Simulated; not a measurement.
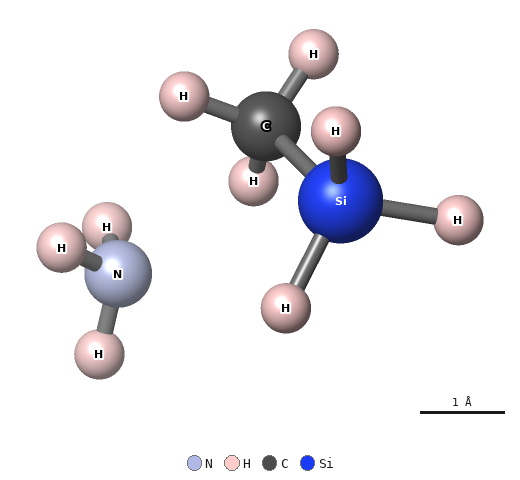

**Figure 1.** The input geometry (ball-and-stick view, seen at a tilt). Bond lengths as drawn: C–H 1.09 Å, C–Si 1.89 Å, H–N 1.01 Å and H–Si 1.47 Å.

## Geometry relaxation of CH$_{9}$NSi (part 1 of 2)

- system: CH$_{9}$NSi, SMILES N.C[SiH3]
- method: RKS PBE-D4/def2-SVP

## The input
```yaml
crystal:
  periodic: [false, false, false]
  atoms:
    - {symbol: N, position_ang: [-0.233300, 0.174200, -2.747300]}
    - {symbol: H, position_ang: [-0.282000, 1.028000, -3.290600]}
    - {symbol: H, position_ang: [0.740600, 0.005600, -2.532200]}
    - {symbol: H, position_ang: [-0.551100, -0.583700, -3.337600]}
    - {symbol: C, position_ang: [0.034400, -0.739700, 0.755900]}
    - {symbol: Si, position_ang: [0.040800, 0.535100, 2.157100]}
    - {symbol: H, position_ang: [-0.534600, -1.621600, 1.031400]}
    - {symbol: H, position_ang: [1.042900, -1.063400, 0.518900]}
    - {symbol: H, position_ang: [-0.402100, -0.335900, -0.152200]}
    - {symbol: H, position_ang: [-1.323200, 0.755800, 2.648300]}
    - {symbol: H, position_ang: [0.600700, 1.802900, 1.681000]}
    - {symbol: H, position_ang: [0.866800, 0.042800, 3.267300]}
basis:
  gaussian: {orbitals: def2-SVP}
hamiltonian: {xc: pbe, dispersion: d4}
relax: {f_tol: 0.03, max_steps: 250}
```

Hardware: 4 threads of AMD EPYC, 15 GiB of memory available, shared host.

Launched with:
```bash
dft run in.yaml --threads 4 --pin off --events-out ev --progress --plain --max-ram 9574MiB
```

## Output
```
Functional definition: PBE
  name "PBE"
  cite "Perdew, Burke & Ernzerhof, Phys. Rev. Lett. 77, 3865 (1996) doi:10.1103/PhysRevLett.77.3865"
  parent pbe
  parameter kappa = 0.804
  parameter beta = 0.06672455060314922
  exchange = pbe_x(kappa = kappa, mu = beta*pi^2/3)
  correlation = pbe_c(beta = beta)
1048 factors; their error is unknown
mean field evaluation 1: about -10525.9974 eV, gradient 7.6e1 eV
mean field evaluation 2: about -10504.3224 eV, gradient 1.1e2 eV
mean field evaluation 4: about -10538.7370 eV, gradient 5.7e0 eV
mean field evaluation 8: about -10538.8127 eV, gradient 1.6e-1 eV
mean field evaluation 16: about -10538.7540 eV, gradient 1.3e-4 eV
mean field -10538.75396119 eV, -387.2920646497 hartree, gradient 3.5e-5 eV, S^2 0.000000; 0 other end points of the search recorded, 0 dependent functions left out
the calculation of the forces begins
reference -10538.75400433 eV, -387.2920662350 hartree; 18, 18 occupied and 73, 73 virtual orbitals, 1048 factors
relax step   1: F+E_penalty+E_count = -10538.88985269 eV  Δ(F+E_penalty+E_count) = +0.000e0 eV  max|allowed force component| = 8.069e-1 eV/Å  Δτ_max = 0.0000 Å  (26 SCF iters, accepted)
these checks for a lower state are left out or cut short: starts, cluster_reference, orbital_swaps, neighbouring_geometries, increment
1048 factors; their error is unknown
mean field -10538.85094649 eV, -387.2956287939 hartree, gradient 7.5e-6 eV, S^2 0.000000; 0 other end points of the search recorded, 0 dependent functions left out
[... from here on the field's lines of each further geometry are left out, up to the last ...]
relax step   2: F+E_penalty+E_count = -10538.99161646 eV  Δ(F+E_penalty+E_count) = -1.018e-1 eV  max|allowed force component| = 3.172e-1 eV/Å  Δτ_max = 0.1950 Å  (27 SCF iters, accepted)
relax step   3: F+E_penalty+E_count = -10539.00480156 eV  Δ(F+E_penalty+E_count) = -1.319e-2 eV  max|allowed force component| = 5.067e-1 eV/Å  Δτ_max = 0.1218 Å  (27 SCF iters, accepted)
relax step   4: F+E_penalty+E_count = -10539.01563673 eV  Δ(F+E_penalty+E_count) = -1.084e-2 eV  max|allowed force component| = 1.567e-1 eV/Å  Δτ_max = 0.2000 Å  (26 SCF iters, accepted)
relax step   5: F+E_penalty+E_count = -10539.02269446 eV  Δ(F+E_penalty+E_count) = -7.058e-3 eV  max|allowed force component| = 2.976e-1 eV/Å  Δτ_max = 0.1699 Å  (26 SCF iters, accepted)
relax step   6: F+E_penalty+E_count = -10539.02908067 eV  Δ(F+E_penalty+E_count) = -6.386e-3 eV  max|allowed force component| = 2.694e-1 eV/Å  Δτ_max = 0.0885 Å  (27 SCF iters, accepted)
relax step   7: F+E_penalty+E_count = -10539.03023426 eV  Δ(F+E_penalty+E_count) = -1.154e-3 eV  max|allowed force component| = 5.165e-1 eV/Å  Δτ_max = 0.1554 Å  (26 SCF iters, accepted)
relax step   8: F+E_penalty+E_count = -10539.03652184 eV  Δ(F+E_penalty+E_count) = -6.288e-3 eV  max|allowed force component| = 1.854e-1 eV/Å  Δτ_max = 0.0705 Å  (27 SCF iters, accepted)
relax step   9: F+E_penalty+E_count = -10539.03976676 eV  Δ(F+E_penalty+E_count) = -3.245e-3 eV  max|allowed force component| = 2.459e-2 eV/Å  Δτ_max = 0.0687 Å  (27 SCF iters, accepted)
relax step  10: F+E_penalty+E_count = -10539.04233946 eV  Δ(F+E_penalty+E_count) = -2.573e-3 eV  max|allowed force component| = 1.119e-1 eV/Å  Δτ_max = 0.1467 Å  (26 SCF iters, accepted)
relax step  11: F+E_penalty+E_count = -10539.04353700 eV  Δ(F+E_penalty+E_count) = -1.198e-3 eV  max|allowed force component| = 1.419e-1 eV/Å  Δτ_max = 0.0636 Å  (27 SCF iters, accepted)
relax step  12: F+E_penalty+E_count = -10539.04571202 eV  Δ(F+E_penalty+E_count) = -2.175e-3 eV  max|allowed force component| = 1.739e-1 eV/Å  Δτ_max = 0.0916 Å  (27 SCF iters, accepted)
relax step  13: F+E_penalty+E_count = -10539.04690635 eV  Δ(F+E_penalty+E_count) = -1.194e-3 eV  max|allowed force component| = 2.186e-1 eV/Å  Δτ_max = 0.0899 Å  (27 SCF iters, accepted)
relax step  14: F+E_penalty+E_count = -10539.04844407 eV  Δ(F+E_penalty+E_count) = -1.538e-3 eV  max|allowed force component| = 6.538e-2 eV/Å  Δτ_max = 0.0518 Å  (28 SCF iters, accepted)
relax step  15: F+E_penalty+E_count = -10539.05006449 eV  Δ(F+E_penalty+E_count) = -1.620e-3 eV  max|allowed force component| = 7.746e-2 eV/Å  Δτ_max = 0.0722 Å  (28 SCF iters, accepted)
relax step  16: F+E_penalty+E_count = -10539.05217276 eV  Δ(F+E_penalty+E_count) = -2.108e-3 eV  max|allowed force component| = 2.756e-1 eV/Å  Δτ_max = 0.1982 Å  (26 SCF iters, accepted)
relax step  17: F+E_penalty+E_count = -10539.05510822 eV  Δ(F+E_penalty+E_count) = -2.935e-3 eV  max|allowed force component| = 1.485e-1 eV/Å  Δτ_max = 0.0312 Å  (27 SCF iters, accepted)
relax step  18: F+E_penalty+E_count = -10539.05950963 eV  Δ(F+E_penalty+E_count) = -4.401e-3 eV  max|allowed force component| = 8.555e-2 eV/Å  Δτ_max = 0.0845 Å  (27 SCF iters, accepted)
relax step  19: F+E_penalty+E_count = -10539.06860320 eV  Δ(F+E_penalty+E_count) = -9.094e-3 eV  max|allowed force component| = 8.432e-2 eV/Å  Δτ_max = 0.1969 Å  (27 SCF iters, accepted)
relax step  20: F+E_penalty+E_count = -10539.07422759 eV  Δ(F+E_penalty+E_count) = -5.624e-3 eV  max|allowed force component| = 1.780e-1 eV/Å  Δτ_max = 0.1934 Å  (27 SCF iters, accepted)
relax step  21: F+E_penalty+E_count = -10539.07795426 eV  Δ(F+E_penalty+E_count) = -3.727e-3 eV  max|allowed force component| = 1.398e-1 eV/Å  Δτ_max = 0.0876 Å  (28 SCF iters, accepted)
relax step  22: F+E_penalty+E_count = -10539.07870662 eV  Δ(F+E_penalty+E_count) = -7.524e-4 eV  max|allowed force component| = 3.275e-1 eV/Å  Δτ_max = 0.0951 Å  (27 SCF iters, accepted)
relax step  23: F+E_penalty+E_count = -10539.08144244 eV  Δ(F+E_penalty+E_count) = -2.736e-3 eV  max|allowed force component| = 6.899e-2 eV/Å  Δτ_max = 0.0388 Å  (27 SCF iters, accepted)
the calculation of the forces begins
reference -10538.91472917 eV, -387.2979727642 hartree; 18, 18 occupied and 73, 73 virtual orbitals, 1048 factors
relax step  24: F+E_penalty+E_count = -10539.08209372 eV  Δ(F+E_penalty+E_count) = -6.513e-4 eV  max|allowed force component| = 1.150e-2 eV/Å  Δτ_max = 0.0280 Å  (26 SCF iters, accepted)
1048 factors; their error is unknown
mean field evaluation 192: about -10538.9147 eV, gradient 4.1e-2 eV
```

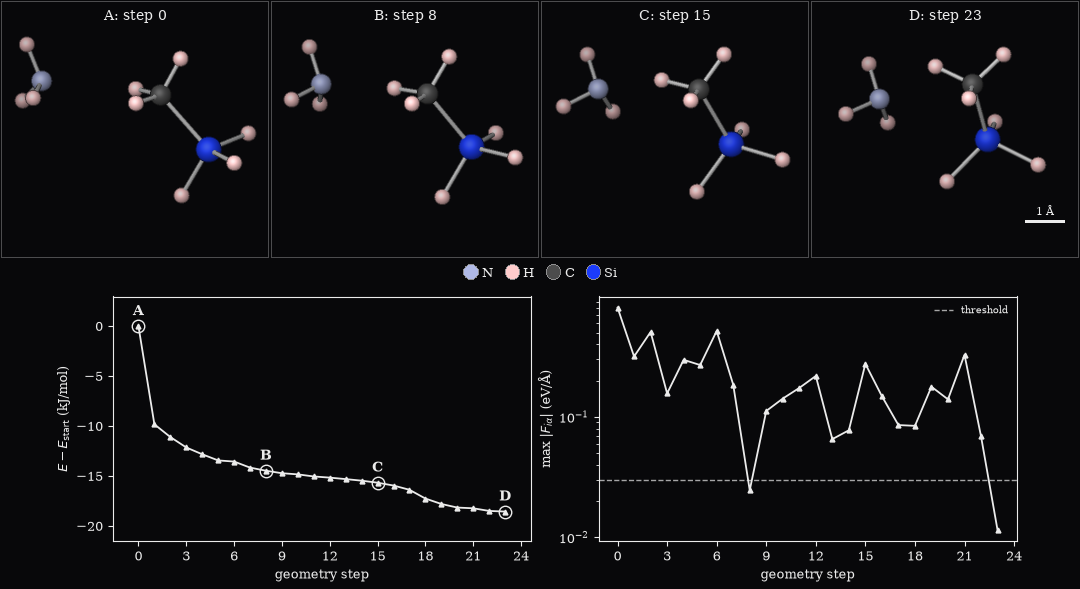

**Figure 2.** Frames of the relaxation (ball-and-stick view, seen at a tilt) above the curves, on which the letters mark them (the first geometry is step 0 here and step 1 in the log).

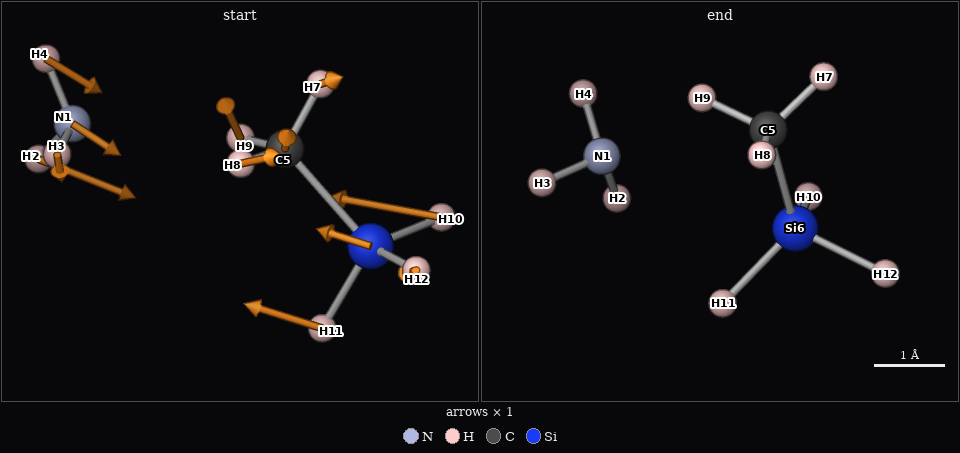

**Figure 3.** Before (left) and after (right) the relaxation, at one scale (ball-and-stick view, seen at a tilt). The orange arrows give the displacements, at true length. After 23 geometry steps the energy has fallen by 18.5 kJ/mol. Largest force component: 0.81 eV/Å at the start, 0.011 eV/Å at the end. The atom that moves furthest after the best rigid fit is H10 (1.83 Å). By element the largest moves are H 1.83 Å, Si 0.90 Å, N 0.86 Å, C 0.63 Å. Among the contacts that change: Si6–H10 1.466 → 1.506 Å, C5–H7 1.085 → 1.109 Å, N1–H2 1.013 → 1.029 Å, C5–Si6 1.894 → 1.888 Å. Among the angles that change: Si6–C5–H9 111.7° → 108.4°, H2–N1–H3 107.5° → 105.2°, C5–Si6–H10 110.2° → 112.5°. (Atoms are counted from 1 in the order of the input.)

```
mean field -10538.91468964 eV, -387.2979713112 hartree, gradient 2.5e-5 eV, S^2 0.000000; 1 other end points of the search recorded, 0 dependent functions left out
the calculation of the forces begins
reference -10538.91472917 eV, -387.2979727642 hartree; 18, 18 occupied and 73, 73 virtual orbitals, 1048 factors
Total energy: -10539.08213326 eV, -387.3041247508 hartree
Atom 0 at    -0.274550     0.524033    -1.937635 Å, force     0.001773    -0.001593     0.011500 eV/Å
Atom 1 at    -0.699876     1.453747    -1.819416 Å, force    -0.001137     0.002394    -0.000913 eV/Å
Atom 2 at     0.587813     0.688960    -2.474999 Å, force     0.000630    -0.000268    -0.001840 eV/Å
Atom 3 at    -0.902899     0.018360    -2.577306 Å, force     0.000157     0.000433    -0.003599 eV/Å
Atom 4 at     0.376883    -1.294596     0.877566 Å, force     0.000723    -0.004890     0.001519 eV/Å
Atom 5 at    -0.029738     0.505728     1.273502 Å, force    -0.004480     0.000751    -0.007342 eV/Å
Atom 6 at    -0.346140    -1.980084     1.364107 Å, force     0.005479     0.001417     0.004871 eV/Å
Atom 7 at     1.394390    -1.557643     1.230897 Å, force    -0.003745    -0.001935     0.003750 eV/Å
Atom 8 at     0.325375    -1.430985    -0.219412 Å, force    -0.001210     0.002627    -0.008512 eV/Å
Atom 9 at    -1.425292     0.886625     0.856155 Å, force    -0.002501    -0.000058    -0.000323 eV/Å
Atom 10 at     0.951527     1.467208     0.657318 Å, force     0.002147     0.001731    -0.001895 eV/Å
Atom 11 at     0.042408     0.718747     2.769225 Å, force     0.002163    -0.000610     0.002783 eV/Å
Dipole moment:    -0.039090     0.020860    -0.564587 e Å
```

## Trajectory as extended XYZ (Å, eV, eV/Å), 24 frames, from step=1 to step=24
```
12
Properties=species:S:1:pos:R:3:forces:R:3 step=1 energy=-10538.88985
N    -0.2333    0.1742   -2.7473   -0.5542   0.1252   0.8069
H    -0.2820    1.0280   -3.2906    0.0172   0.4552  -0.3625
H     0.7406    0.0056   -2.5322    0.6548  -0.1199   0.0405
H    -0.5511   -0.5837   -3.3376   -0.1320  -0.4632  -0.4257
C     0.0344   -0.7397    0.7559   -0.0478   0.5199   0.5808
Si    0.0408    0.5351    2.1571    0.0252  -0.7379  -0.7102
H    -0.5346   -1.6216    1.0314   -0.4212  -0.6546   0.2852
H     1.0429   -1.0634    0.5189    0.7882  -0.1964  -0.1375
H    -0.4021   -0.3359   -0.1522   -0.3177   0.3783  -0.7486
H    -1.3232    0.7558    2.6483   -0.6677   0.1794   0.2669
H     0.6007    1.8029    1.6810    0.2777   0.6899  -0.1858
H     0.8668    0.0428    3.2673    0.3775  -0.1759   0.5900
12
Properties=species:S:1:pos:R:3:forces:R:3 step=2 energy=-10538.99162
N    -0.2087    0.1541   -2.5893    0.1026   0.0297   0.3172
H    -0.3287    1.0356   -3.1014    0.0682   0.0227  -0.0741
H     0.8074   -0.0157   -2.5143   -0.2111   0.0562  -0.1269
H    -0.5866   -0.5860   -3.1889    0.0163  -0.0881  -0.1219
C     0.0373   -0.7442    0.6810   -0.0285   0.1640   0.2716
Si    0.0334    0.5280    2.0827    0.0097  -0.2533  -0.2504
H    -0.5555   -1.6309    0.9607   -0.0941  -0.1756   0.0797
H     1.0681   -1.0785    0.4748    0.1984  -0.0564  -0.0344
H    -0.3756   -0.3260   -0.2544   -0.0500   0.1040  -0.2255
H    -1.3520    0.7834    2.5824   -0.2036   0.0514   0.0584
H     0.6073    1.8301    1.6265    0.0966   0.2008  -0.0613
H     0.8535    0.0503    3.2402    0.0954  -0.0555   0.1678
12
Properties=species:S:1:pos:R:3:forces:R:3 step=3 energy=-10539.00480
N    -0.2009    0.1786   -2.5776    0.3618  -0.0583   0.0225
H    -0.3684    1.0511   -3.0998    0.0407  -0.0622   0.0106
H     0.8258    0.0106   -2.6318   -0.5067   0.0755  -0.0414
H    -0.6358   -0.5688   -3.1393    0.0839   0.0568   0.0160
C     0.0581   -0.7689    0.6979    0.0419  -0.0063  -0.0257
Si    0.0249    0.5262    2.0733    0.0015  -0.0021  -0.0122
H    -0.5721   -1.6414    0.9722    0.0397   0.0345  -0.0202
H     1.0992   -1.1335    0.5527   -0.0822   0.0191   0.0133
H    -0.2925   -0.3544   -0.2771    0.0257  -0.0308   0.0777
H    -1.3820    0.8060    2.5446    0.0320  -0.0038  -0.0325
H     0.6224    1.8352    1.6156    0.0000  -0.0401   0.0057
H     0.8212    0.0592    3.2694   -0.0384   0.0176  -0.0138
12
Properties=species:S:1:pos:R:3:forces:R:3 step=4 energy=-10539.01564
N    -0.2706    0.1928   -2.5455   -0.0932   0.0042  -0.0345
H    -0.4160    1.0695   -3.0664   -0.0282  -0.0056   0.0093
H     0.7429    0.0328   -2.5858    0.1567  -0.0072   0.0111
H    -0.6665   -0.5449   -3.1464   -0.0374   0.0263   0.0208
C     0.1296   -0.8012    0.7118   -0.0137   0.0112  -0.0640
Si    0.0247    0.5261    2.0404    0.0289  -0.0110   0.1537
H    -0.5110   -1.6737    0.9556   -0.0114   0.0499   0.0047
H     1.1695   -1.1691    0.5983    0.0271   0.0312   0.0150
H    -0.1944   -0.3679   -0.2601   -0.0252  -0.1067  -0.0890
H    -1.4051    0.8803    2.3603   -0.0077   0.0051  -0.0352
H     0.7274    1.7900    1.6142    0.0068  -0.0102  -0.0237
H     0.6693    0.0655    3.3235   -0.0027   0.0129   0.0317
12
Properties=species:S:1:pos:R:3:forces:R:3 step=5 energy=-10539.02269
N    -0.2506    0.2288   -2.4972    0.0798  -0.0629  -0.2976
H    -0.4813    1.1047   -2.9960    0.0189  -0.0879   0.1086
H     0.7545    0.0788   -2.6981   -0.1901   0.0309   0.0611
H    -0.7282   -0.5081   -3.0464    0.0795   0.1218   0.1323
C     0.1664   -0.8414    0.7232   -0.0350  -0.0801   0.0158
Si    0.0211    0.5220    2.0139   -0.0902   0.1084   0.0858
H    -0.4709   -1.7095    0.9869   -0.0107  -0.0079   0.0214
H     1.2121   -1.2019    0.6467    0.0297   0.0126  -0.0004
H    -0.1476   -0.4571   -0.2738    0.0327   0.0162  -0.0142
H    -1.4272    0.9370    2.2017    0.1670  -0.0474  -0.0057
H     0.7909    1.7441    1.5684   -0.0162  -0.0366   0.0585
H     0.5607    0.1026    3.3707   -0.0654   0.0328  -0.1655
12
Properties=species:S:1:pos:R:3:forces:R:3 step=6 energy=-10539.02908
N    -0.2596    0.2151   -2.4886    0.0730   0.0567  -0.2694
H    -0.5201    1.1207   -2.9181    0.0495  -0.1668   0.1192
H     0.7435    0.0998   -2.7170   -0.1720   0.0338   0.0535
H    -0.7342   -0.4928   -3.0740    0.0446   0.0802   0.0997
C     0.1826   -0.8591    0.7291    0.0033   0.0069  -0.0333
Si    0.0172    0.5345    1.9881   -0.0326   0.0014   0.1058
H    -0.4690   -1.7151    0.9978   -0.0051   0.0041   0.0177
H     1.2288   -1.2269    0.6901    0.0007   0.0097   0.0135
H    -0.0992   -0.4958   -0.2863    0.0052  -0.0028   0.0102
H    -1.4258    0.9624    2.1501    0.0997  -0.0141  -0.0336
H     0.8207    1.7446    1.5737   -0.0312  -0.0343   0.0024
H     0.5151    0.1128    3.3552   -0.0351   0.0252  -0.0858
```

Run time: the run behind this (12 atoms in its input) took 7.5 s (wall time) on 4 threads of AMD EPYC 9R45. The machine was shared with other jobs. The program was a development build.
